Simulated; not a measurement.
# CsBr₂ (charge −1): single-point calculation

- system: CsBr₂, charge −1
- method: UKS PBE0-D4/def2-TZVPD

The geometry comes from this level: PBE0-D4/def2-TZVPD.

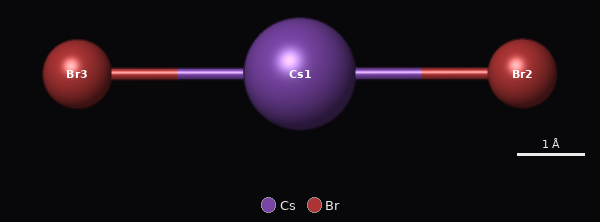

*The structure (ball-and-stick view, seen on its broad side; atoms are numbered from 1 in the order of the input). Sticks mark near contacts.*

Bond lengths as drawn: Br–Cs 3.35 Å.

## Input file
```yaml
crystal:
  periodic: [false, false, false]
  atoms:
    - {symbol: Cs, position_ang: [0.000010, 0.000279, -0.000448]}
    - {symbol: Br, position_ang: [2.965142, 0.931686, 1.262788]}
    - {symbol: Br, position_ang: [-2.965152, -0.931964, -1.262331]}
basis:
  gaussian: {orbitals: def2-TZVPD, initial_orbitals: start.molden}
total_charge: -1
magnetization: {spin_polarized: true, initial_magnetization: 0}
hamiltonian: {xc: pbe0, dispersion: d4}
output: {orbitals: {seedname: orbitals}}
```

Run on 4 threads of Arm Neoverse V1, 23 GiB of memory available, shared host.

Launched with:
```bash
dft run in.yaml --threads 4 --pin off --events-out ev --progress --plain --max-ram 3916MiB
```

## The program's output
```
Functional definition: PBE0
  name "PBE0"
  cite "Adamo & Barone, J. Chem. Phys. 110, 6158 (1999) doi:10.1063/1.478522"
  cite "Perdew, Burke & Ernzerhof, Phys. Rev. Lett. 77, 3865 (1996) doi:10.1103/PhysRevLett.77.3865"
  parent pbe
  parameter a = 0.25
  parameter kappa = 0.804
  parameter beta = 0.06672455060314922
  exchange = (1 - a)*pbe_x(kappa = kappa, mu = beta*pi^2/3) + a*exact_x
  correlation = pbe_c(beta = beta)
1014 factors; integrals over basis functions are off by at most 4.4e-4 eV
mean field evaluation 1: about -140630.0205 eV, gradient 1.2e2 eV
mean field evaluation 2: about -140630.8366 eV, gradient 2.9e0 eV
mean field evaluation 4: about -140631.0517 eV, gradient 2.3e-1 eV
mean field evaluation 8: about -140631.0523 eV, gradient 1.1e-5 eV
mean field evaluation 16: about -140631.0523 eV, gradient 5.7e-3 eV
mean field -140631.05234408 eV, -5168.0958504940 hartree, gradient 1.1e-5 eV, S^2 0.000000; 1 other end points of the search recorded, 0 dependent functions left out
reference -140631.05238156 eV, -5168.0958518713 hartree; 40, 40 occupied and 106, 106 virtual orbitals, 1014 factors
Total energy: -140631.09093805 eV, -5168.0972687963 hartree
```

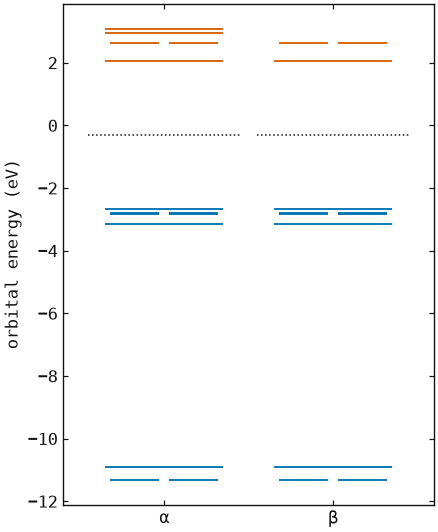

*Orbital energies near the frontier for α and β spins; the dotted line parts filled from empty levels, and levels within 0.02 eV of each other stand side by side.*

α: highest filled −2.69 eV, lowest empty 2.05 eV, 4.74 eV apart; β: highest filled −2.69 eV, lowest empty 2.05 eV, 4.74 eV apart.

## Results in brief

```json
{"quantity": "outcome", "value": "converged"}
{"quantity": "total energy", "value": "−140631.0909 eV"}
{"quantity": "mean-field energy", "value": "−140631.0524 eV"}
{"quantity": "dispersion energy", "value": "−0.0386 eV"}
{"quantity": "SCF solution under orbital rotations", "value": "stable"}
{"quantity": "HOMO", "value": "−2.69 eV"}
{"quantity": "LUMO", "value": "2.05 eV"}
{"quantity": "wall time", "value": "5.5 s (CPU time 20 s)"}
{"quantity": "peak memory", "value": "0.43 GiB"}
```
